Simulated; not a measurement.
**Changed inputs in constrained RPA: MnS (Fm-3m)**

What does U in MnS (Fm-3m) depend on besides the window?

Main program and level: unnamed code; constrained RPA on PBE, plane waves, PAW.

The database entry behind the starting cell differs from later determinations by our own check (an axis about 0.2 % short against later determinations), so it need not match the best structure at ambient conditions.

### 1. Starting point

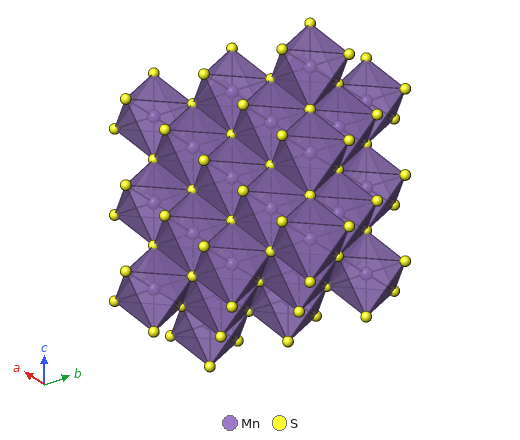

Start, viewed from a free direction; manganese light purple, sulfur yellow. 1×2×2 cells are drawn. This picture shows the conventional cell, with its axes. Some periodic images of atoms are drawn too.

Structure file:

```cif
data_structure
_symmetry_space_group_name_H-M 'Fm-3m'
_symmetry_Int_Tables_number 225
_cell_length_a 5.2090
_cell_length_b 5.2090
_cell_length_c 5.2090
_cell_angle_alpha 90.000
_cell_angle_beta 90.000
_cell_angle_gamma 90.000
_cell_volume 141.34
loop_
_atom_site_label
_atom_site_type_symbol
_atom_site_symmetry_multiplicity
_atom_site_Wyckoff_symbol
_atom_site_fract_x
_atom_site_fract_y
_atom_site_fract_z
_atom_site_occupancy
Mn1 Mn 4 a 0.00000 0.00000 0.00000 1
S1 S 4 b 0.50000 0.00000 0.00000 1
```

The cell and positions come from the Crystallography Open Database and are kept as given unless a step says otherwise. The program's search for lower electronic states was switched off, so nothing shows that the state found is the lowest. The default PAW set here is soft_2. Its files were made with PBE.

### 2. Base: Mn d, bands v3 to c2, 6×6×6 mesh, medium accuracy

Constrained RPA screens the interaction with every transition except those inside the target bands, which a later many-body model would treat itself.

input.yaml reads:

```yaml
crystal:
  lattice:
    - [0.0, -2.6045, -2.6045]
    - [2.6045, 0.0, -2.6045]
    - [2.6045, -2.6045, 0.0]
  atoms:
    - { symbol: Mn, position: [0.0, 0.0, 0.0] }
    - { symbol: S, position: [0.5, 0.5, 0.5] }
kpoints:
  mp_grid: { grid: [12, 12, 12] }
hamiltonian:
  xc: pbe
scf:
  occupations: { method: gaussian, width: 0.08 }
  n_extra_bands: 19
  max_iter: 150
  lower_state_search: "off"
output:
  crpa:
    kmesh: [6, 6, 6]
    target_bands: [v3, c2]
    projections: [{ species: Mn, l: d, shell: 3 }]
  local_orbitals:
    kmesh: [6, 6, 6]
    orbitals: [{ species: Mn, l: d, shell: 3 }]
    window: { bands: [v3, c2] }
    seedname: lo
```

Started as:

```bash
$ dft run input.yaml --threads 4 --pin off --max-ram 14745MiB --backend cpu --events-out ev --progress --plain --runs-dir out
```

Numbers of over 12 decimals in the logs are rounded to 6 here.

The program printed:

```text
scf.n_extra_bands = 19 over 11 filled bands (N_el = 21.0): the run solves 30 bands
Engine: dft, aarch64-unknown-linux-gnu
Pseudopotentials: kind: paw
Pseudopotential: Mn, paw, valence charge 15, recommended cutoff 420 eV (normal), Mn.paw
Pseudopotential: S, paw, valence charge 6, recommended cutoff 420 eV (normal), S.paw
Functional definition: PBE
  parameter kappa = 0.804
  parameter beta = 0.066725
  exchange = pbe_x(kappa = kappa, mu = beta*pi^2/3)
  correlation = pbe_c(beta = beta)
Crystal: 2 atoms, lattice volume = 35.335 Å³
Basis set: ecut = 420 eV, 701 PW (Γ)
Bands: 30, of which v1, the nominal top of the filled ones, is band 11 counted from 1 (10 counted from 0)
Symmetry: 48 space group operations
Space group: Fm-3m (ITA 225), of the structure as read, at distance tolerance 3.3e-5 Å
k-points: 72 of 1728
Non-local potential: Mn, projectors of the file, l = 0: 3, l = 1: 2, l = 2: 3, l = 3: 1
Non-local potential: S, projectors of the file, l = 0: 2, l = 1: 2, l = 2: 2
PAW form: soft (Blöchl's): semilocal exchange-correlation on the pseudo side does not see the compensation charge
PAW one-centre angular grid: Mn, 590 points (default); XC on 64 Gauss nodes
PAW one-centre angular grid: S, 110 points (default); XC on 64 Gauss nodes
Initial density: superposition of atomic densities (neutral atoms: chi_scale 0, normalization atom), corrected by the library's trained network
Initial wavefunctions: pseudopotential atomic-orbital guess
Functional: x = pbe(κ = 0.804, μ = 0.219515), c = pbe(β = 0.066725)
SCF iter   1: F=—  HF=-4799.663005 eV  |F-HF|=—  |Δ(HF+E_count)|=         —  Δρ=1.70e-3  dr2=1.24e-3  ethr=1.77e-3  ⟨swp⟩=4.9  Hψ=9516  notcnv=0  defer=362
preconditioner: auto → Kerker (q_TF=auto, 2.502 Å⁻¹)  [metal: Δε(μ)=0.003 eV  Ē_g=19.340 eV  σ=0.080 eV  W_gap=0.02  n_scr=14 (ndim 8)  ℏωp=22.5 eV  f_vac=0.000  D(μ)=11.78/eV (n_scr^D=282)]
SCF iter   2: F=—  HF=-4799.663233 eV  |F-HF|=—  |Δ(HF+E_count)|=   2.28e-4  Δρ=5.65e-4  dr2=1.43e-4  ethr=5.90e-6  ⟨swp⟩=1.9  Hψ=2944  notcnv=0  defer=639
SCF iter   3: F=—  HF=-4799.663304 eV  |F-HF|=—  |Δ(HF+E_count)|=   7.08e-5  Δρ=2.68e-4  dr2=3.67e-5  ethr=6.83e-7  ⟨swp⟩=2.7  Hψ=1860  notcnv=0  defer=639
SCF iter   4: F=—  HF=-4799.663311 eV  |F-HF|=—  |Δ(HF+E_count)|=   7.60e-6  Δρ=8.19e-5  dr2=2.21e-6  ethr=1.75e-7  ⟨swp⟩=1.7  Hψ=1595  notcnv=0  defer=639
iter 5 did not close the SCF: its close was put off for the readings that it lacked (scf_convergence_deferred on its scf_iter line)
SCF iter   5: F=-4799.663311 eV  HF=-4799.663311 eV  |F-HF|=7.49e-8  |Δ(HF+E_count)|=   8.21e-8  Δρ=1.77e-5  dr2=8.52e-8  ethr=1.05e-8  ⟨swp⟩=2.2  Hψ=1619  notcnv=0  defer=639
SCF iter   6: F=-4799.663311 eV  HF=-4799.663311 eV  |F-HF|=5.38e-9  |Δ(HF+E_count)|=   9.26e-8  Δρ=6.23e-6  dr2=1.14e-8  ethr=4.06e-10  ⟨swp⟩=6.0  Hψ=10639  notcnv=0
SCF 1 converged in 6 iterations: F = -4799.663311 eV  dr2 = 1.14e-8
[...]
NSCF: frozen V_eff on 19 k-points
NSCF: frozen V_eff on 16 k-points
[...]
cRPA screening: q 1/216
cRPA screening: q 2/216
cRPA screening: q 10/216 (q-point 3)
cRPA screening: q 18/216 (q-point 4)
cRPA screening: q 22/216 (q-point 8)
cRPA screening: q 28/216 (q-point 9)
cRPA screening: q 52/216 (q-point 10)
cRPA screening: q 76/216 (q-point 11)
cRPA screening: q 100/216 (q-point 12)
cRPA screening: q 112/216 (q-point 15)
cRPA screening: q 118/216 (q-point 16)
cRPA screening: q 142/216 (q-point 17)
cRPA screening: q 154/216 (q-point 22)
cRPA screening: q 157/216 (q-point 52)
cRPA screening: q 181/216 (q-point 53)
cRPA screening: q 205/216 (q-point 59)
SCF converged after 6 iterations
Free energy (F): -4799.663311 eV
Harris-Foulkes:  -4799.663311 eV  (|F-HF|=5.38e-9)
Internal energy: -4799.625590 eV  (E = F + TS)
E sigma→0 (E₀):  -4799.644451 eV
Entropy (-TS):   -0.037721 eV (-18.861 meV/atom)
Fermi energy:    9.746821 eV
--- Per-component energies (eV) ---
  E_band       = -293.009685
  E_kinetic    = 407.236038
  E_local      = -2455.156789  (includes V_loc(G=0)·N_el)
  E_nonlocal   = 275.136755
  E_hartree    = 1008.830225
  E_xc         = -206.786077
  E_vxc        = -227.665813  (∫ρ·V_xc dr)
  E_paw        = -1903.771560  (= ΣΔE_a)
  E_vpaw       = -310.215101  (= ΣTr[D̂ρ^β])
  E_aug_tail   = -0.000007  (compensation charges beyond the density's cutoff)
  E_ewald      = -1925.114175
  E_smearing   = -0.037721  (= −TS)
  E_closure    = -0.000000  (closes the sum)
  Σ components = -4799.663311   (vs F -4799.663311, Δ=0.00e0)
--- Band table (eV; the first three rows and the last of 72) ---
  k-point 0: bands = [... 7 lower, 8.0745, 8.8749, 8.8749, 8.8749, 8.9504, 8.9504, 12.3080, 19.1373, ... 15 higher]
  k-point 1: bands = [... 7 lower, 7.7202, 8.9262, 8.9262, 9.0537, 9.3411, 9.3411, 12.7353, 18.5217, ... 15 higher]
  k-point 2: bands = [... 7 lower, 7.1949, 9.0444, 9.0444, 9.2305, 9.9961, 9.9961, 13.5968, 17.6748, ... 15 higher]
  k-point 71: bands = [... 7 lower, 5.4960, 9.4935, 9.4935, 9.7755, 9.8894, 9.9012, 14.9122, 17.3165, ... 15 higher]
--- cRPA (band scheme, projected local orbitals): target bands 9..13 (1-based), 5 Wannier function(s), 6×6×6 mesh, 26 bands' worth read of 31 solved, ecut_chi 136.0 eV, v(q+G=0) probe_charge, pair densities all_electron ---
  bands read: the sum over 26 bands ends inside a degenerate multiplet in 1 slot, whose members it reads at an even weight; the widest, k=0: bands 25 to 27 (counted from 1) at 2/3 each
  χ-basis size per q: N_G = 116..138
  window electrons = 5.0000, filled by tetrahedron_uncorrected; constrained ε̄⁻¹(q = 0, 0) head = 0.161018; min gauge Gram eig = 0.5857
  Kanamori averages over each shell's own Wannier functions (sites counted from 0, functions from 1):
    Site 0, 3D, 5 of 5 d orbitals (Wannier functions 1, 2, 3, 4, 5; wannier90's mr 1, 2, 3, 4, 5):
      screened: U = 3.5257 eV, U' = 2.5726 eV, J = 0.4703 eV
      screened d-shell averages: U_bar = F0 = 2.7632 eV, J_bar = 0.6609 eV
      screened, to within: U = 8.0e-3 eV, U' = 8.0e-3 eV, J = 6.6e-4 eV
      screened d-shell averages, to within: U_bar = 6.9e-3 eV, J_bar = 9.4e-4 eV
      bare: V = 18.1265 eV, V' = 16.8534 eV, J = 0.6007 eV
      bare d-shell averages: V_bar = F0 = 17.1080 eV, J_bar = 0.8553 eV
  Hermiticity witness max|P − P†| over intra, direct and exchange elements: 1.42e-14 eV (screened), 1.32e-23 eV (bare)
  Reality witness max|Im| over intra, direct and exchange elements: 3.15e-19 eV (screened), 5.00e-19 eV (bare)
```

Elapsed: 2.5 min, on 4 threads of Arm Neoverse V1, shared host; peak memory 0.51 GiB.

The column dr2 measures how far the density is from self-consistency, as an energy; F and HF (Harris–Foulkes) agree once it is small.

Numbers from this step:

```yaml
u: 3.526 eV
u_prime_inter_orbital: 2.573 eV
j: 0.4703 eV
bare_v: 18.13 eV
bare_j: 0.6007 eV
stated_bound_on_u: 0.007967 eV
u_over_bare_v: 0.1945
electrons_in_the_window: 5.000
head_of_the_constrained_inverse_dielectric_matrix: 0.1610
least_eigenvalue_of_the_projection_s_overlap: 0.5857
target_functions: 5
bands_in_the_sums: 26
r_m_s_miss_of_the_model_bands: 0.02852 eV
width_of_the_target_bands: 3.703 eV
weight_of_the_projected_orbitals_in_the_window: 0.8858
```

On the Mn d shell, screening brings the on-site interaction from 18.1 eV down to U = 3.53 eV.

### 3. Changed: 4×4×4 mesh

input.yaml, the sections that differ from step 2:

```yaml
output:
  crpa:
    kmesh: [4, 4, 4]
    target_bands: [v3, c2]
    projections: [{ species: Mn, l: d, shell: 3 }]
# crystal, kpoints, hamiltonian, scf: as in step 2
```

The program printed:

```text
[...]
Crystal: 2 atoms, lattice volume = 35.335 Å³
Basis set: ecut = 420 eV, 701 PW (Γ)
Bands: 30, of which v1, the nominal top of the filled ones, is band 11 counted from 1 (10 counted from 0)
Symmetry: 48 space group operations
[...]
k-points: 72 of 1728
[...]
SCF iter   1: F=—  HF=-4799.663005 eV  |F-HF|=—  |Δ(HF+E_count)|=         —  Δρ=1.70e-3  dr2=1.24e-3  ethr=1.77e-3  ⟨swp⟩=4.9  Hψ=9516  notcnv=0  defer=362
[...]
SCF iter   6: F=-4799.663311 eV  HF=-4799.663311 eV  |F-HF|=5.38e-9  |Δ(HF+E_count)|=   9.26e-8  Δρ=6.23e-6  dr2=1.14e-8  ethr=4.06e-10  ⟨swp⟩=6.0  Hψ=10639  notcnv=0
SCF 1 converged in 6 iterations: F = -4799.663311 eV  dr2 = 1.14e-8
[...]
NSCF: frozen V_eff on 8 k-points
[...]
cRPA screening: q 1/64
cRPA screening: q 2/64
cRPA screening: q 10/64 (q-point 3)
cRPA screening: q 14/64 (q-point 6)
cRPA screening: q 20/64 (q-point 7)
cRPA screening: q 44/64 (q-point 8)
cRPA screening: q 56/64 (q-point 11)
cRPA screening: q 59/64 (q-point 28)
SCF converged after 6 iterations
Free energy (F): -4799.663311 eV
[...]
Internal energy: -4799.625590 eV  (E = F + TS)
E sigma→0 (E₀):  -4799.644451 eV
Entropy (-TS):   -0.037721 eV (-18.861 meV/atom)
Fermi energy:    9.746821 eV
[...]
--- Band table (eV; the first three rows and the last of 72) ---
  k-point 0: bands = [... 7 lower, 8.0745, 8.8749, 8.8749, 8.8749, 8.9504, 8.9504, 12.3080, 19.1373, ... 15 higher]
  k-point 1: bands = [... 7 lower, 7.7202, 8.9262, 8.9262, 9.0537, 9.3411, 9.3411, 12.7353, 18.5217, ... 15 higher]
  k-point 2: bands = [... 7 lower, 7.1949, 9.0444, 9.0444, 9.2305, 9.9961, 9.9961, 13.5968, 17.6748, ... 15 higher]
  k-point 71: bands = [... 7 lower, 5.4960, 9.4935, 9.4935, 9.7755, 9.8894, 9.9012, 14.9122, 17.3165, ... 15 higher]
[...]
χ-basis size per q: N_G = 116..137
[...]
screened: U = 3.5180 eV, U' = 2.5607 eV, J = 0.4751 eV
      screened d-shell averages: U_bar = F0 = 2.7522 eV, J_bar = 0.6665 eV
      screened, to within: U = 7.8e-3 eV, U' = 7.8e-3 eV, J = 6.8e-4 eV
      screened d-shell averages, to within: U_bar = 6.7e-3 eV, J_bar = 9.5e-4 eV
      bare: V = 18.2782 eV, V' = 17.0000 eV, J = 0.6048 eV
      bare d-shell averages: V_bar = F0 = 17.2556 eV, J_bar = 0.8604 eV
[...]
```

The job ended after 25 s (4 threads; peak memory 0.43 GiB; 91 s of CPU time).

Numbers from this step:

```
U                                                 : 3.518 eV
U prime (inter-orbital)                           : 2.561 eV
J                                                 : 0.4751 eV
bare V                                            : 18.28 eV
bare J                                            : 0.6048 eV
stated bound on U                                 : 0.007731 eV
U over bare V                                     : 0.1925
electrons in the window                           : 5.000
head of the constrained inverse dielectric matrix : 0.1536
least eigenvalue of the projection's overlap      : 0.5966
target functions                                  : 5
bands in the sums                                 : 26
width of the target bands                         : 3.703 eV
weight of the projected orbitals in the window    : 0.8858
```

On the Mn d shell, screening brings the on-site interaction from 18.3 eV down to U = 3.52 eV.

### 4. Changed: 8×8×8 mesh

input.yaml, as its differences from that of step 3:

```diff
@@ -19,3 +19,3 @@
   crpa:
-    kmesh: [4, 4, 4]
+    kmesh: [8, 8, 8]
     target_bands: [v3, c2]
```

The program printed:

```text
[...]
Crystal: 2 atoms, lattice volume = 35.335 Å³
Basis set: ecut = 420 eV, 701 PW (Γ)
Bands: 30, of which v1, the nominal top of the filled ones, is band 11 counted from 1 (10 counted from 0)
Symmetry: 48 space group operations
[...]
k-points: 72 of 1728
[...]
χ-basis size per q: N_G = 116..137
[...]
screened: U = 3.5130 eV, U' = 2.5617 eV, J = 0.4695 eV
      screened d-shell averages: U_bar = F0 = 2.7520 eV, J_bar = 0.6597 eV
      screened, to within: U = 8.2e-3 eV, U' = 8.2e-3 eV, J = 6.6e-4 eV
      screened d-shell averages, to within: U_bar = 7.1e-3 eV, J_bar = 9.3e-4 eV
      bare: V = 18.0922 eV, V' = 16.8204 eV, J = 0.5999 eV
      bare d-shell averages: V_bar = F0 = 17.0748 eV, J_bar = 0.8542 eV
[...]
[key lines of the parts left out:]
SCF converged after 6 iterations
Free energy (F): -4799.663311 eV
Fermi energy:    9.746821 eV
```

Elapsed: 11 min, on 4 threads; peak memory 0.64 GiB; 43 min of CPU time.

This step gave:

| Property | Result |
| --- | --- |
| U | 3.513 eV |
| U prime (inter-orbital) | 2.562 eV |
| J | 0.4695 eV |
| bare V | 18.09 eV |
| bare J | 0.5999 eV |
| stated bound on U | 0.008142 eV |
| U over bare V | 0.1942 |
| electrons in the window | 5.000 |
| head of the constrained inverse dielectric matrix | 0.1594 |
| least eigenvalue of the projection's overlap | 0.5893 |
| target functions | 5 |
| bands in the sums | 26 |
| width of the target bands | 3.703 eV |
| weight of the projected orbitals in the window | 0.8858 |

On the Mn d shell, screening brings the on-site interaction from 18.1 eV down to U = 3.51 eV.

### 5. Changed: sums over states on smooth products

input.yaml, as its differences from that of step 4:

```diff
@@ -19,4 +19,8 @@
   crpa:
-    kmesh: [8, 8, 8]
+    kmesh: [6, 6, 6]
     target_bands: [v3, c2]
     projections: [{ species: Mn, l: d, shell: 3 }]
+    accuracy: sum_over_states
+    pair_densities: pseudo
+    n_empty_bands: 22
+    ecut_chi: 136
```

The program printed:

```text
[...]
Crystal: 2 atoms, lattice volume = 35.335 Å³
Basis set: ecut = 420 eV, 701 PW (Γ)
Bands: 30, of which v1, the nominal top of the filled ones, is band 11 counted from 1 (10 counted from 0)
Symmetry: 48 space group operations
[...]
k-points: 72 of 1728
[...]
χ-basis size per q: N_G = 116..138
[...]
U and J over all bands: no bound (output.crpa.accuracy: sum_over_states); those below are of the sums over the bands read on the sphere of ecut_chi alone
[...]
screened: U = 3.8316 eV, U' = 2.6749 eV, J = 0.5681 eV
      screened d-shell averages: U_bar = F0 = 2.9063 eV, J_bar = 0.7994 eV
      bare: V = 18.1265 eV, V' = 16.8534 eV, J = 0.6007 eV
      bare d-shell averages: V_bar = F0 = 17.1080 eV, J_bar = 0.8553 eV
[...]
[key lines of the parts left out:]
SCF converged after 6 iterations
Free energy (F): -4799.663311 eV
Fermi energy:    9.746821 eV
```

It took 7.4 s on 4 threads; peak memory 0.42 GiB; 24 s of CPU time.

This variant gives U = 3.83 eV against 3.53 eV. It is a finite sum over empty states with no bound on its error and stays out of the table below.

### 6. Changed: accuracy high

input.yaml, as its differences from that of step 5:

```diff
@@ -22,5 +22,2 @@
     projections: [{ species: Mn, l: d, shell: 3 }]
-    accuracy: sum_over_states
-    pair_densities: pseudo
-    n_empty_bands: 22
-    ecut_chi: 136
+    accuracy: high
```

The program printed:

```text
[...]
Crystal: 2 atoms, lattice volume = 35.335 Å³
Basis set: ecut = 420 eV, 701 PW (Γ)
Bands: 30, of which v1, the nominal top of the filled ones, is band 11 counted from 1 (10 counted from 0)
Symmetry: 48 space group operations
[...]
k-points: 72 of 1728
[...]
χ-basis size per q: N_G = 116..138
[...]
screened: U = 3.5268 eV, U' = 2.5735 eV, J = 0.4704 eV
      screened d-shell averages: U_bar = F0 = 2.7642 eV, J_bar = 0.6610 eV
      screened, to within: U = 4.3e-4 eV, U' = 4.3e-4 eV, J = 6.5e-5 eV
      screened d-shell averages, to within: U_bar = 3.3e-4 eV, J_bar = 9.0e-5 eV
      bare: V = 18.1265 eV, V' = 16.8534 eV, J = 0.6007 eV
      bare d-shell averages: V_bar = F0 = 17.1080 eV, J_bar = 0.8553 eV
[...]
[key lines of the parts left out:]
SCF converged after 6 iterations
Free energy (F): -4799.663311 eV
Fermi energy:    9.746821 eV
```

It took 4.2 min on 4 threads; peak memory 0.57 GiB; 16 min of CPU time.

Numbers from this step:

| Quantity | Value |
| --- | --- |
| U | 3.527 eV |
| U prime (inter-orbital) | 2.573 eV |
| J | 0.4704 eV |
| bare V | 18.13 eV |
| bare J | 0.6007 eV |
| stated bound on U | 4.24e-4 eV |
| U over bare V | 0.1946 |
| electrons in the window | 5.000 |
| head of the constrained inverse dielectric matrix | 0.1610 |
| least eigenvalue of the projection's overlap | 0.5857 |
| target functions | 5 |
| bands in the sums | 26 |
| width of the target bands | 3.703 eV |
| weight of the projected orbitals in the window | 0.8858 |

On the Mn d shell, screening brings the on-site interaction from 18.1 eV down to U = 3.53 eV.

### 7. Changed: spin-orbit coupling, which the program doesn't serve

This step: constrained RPA on PBE with spin-orbit coupling, plane waves, PAW.

input.yaml, as its differences from that of step 6:

```diff
@@ -17,2 +17,5 @@
   lower_state_search: "off"
+magnetization:
+  noncollinear: true
+  spin_orbit: true
 output:
@@ -22,2 +25 @@
     projections: [{ species: Mn, l: d, shell: 3 }]
-    accuracy: high
```

The program printed:

```text
Error: output.crpa with magnetization.noncollinear: true — the cRPA pipeline runs scalar-band solve channels only (unpolarised or collinear) — spinor oscillator elements are not implemented; use a collinear or unpolarised deck, or drop the output.crpa: request
```

The job ended after 0.02 s (4 threads; peak memory 0.033 GiB).

The input was rejected at the start.

The program's message: “Error: output.crpa with magnetization.noncollinear: true — the cRPA pipeline runs scalar-band solve channels only (unpolarised or collinear) — spinor oscillator elements are not implemented; use a col …”

The fault put into this input: spin-orbit coupling, which the program doesn't serve.

[end of part 1 of 2]

[Paths, hosts, dates, memory and timing lines, banners, echoed tables and standing remarks are left out of the program output.]

[Logs are printed without paths, hosts, clocks, repeated set-up lines and the standing remarks that a program may print on its own settings, such as how far it seeks lower states.]

[Runs of the session that timed out or met a known fault of the program may be left out.]

[Hosts, paths, dates, database ids (printed as entryN), source tags and the programs' standing remarks are cut or masked in the printed files.]
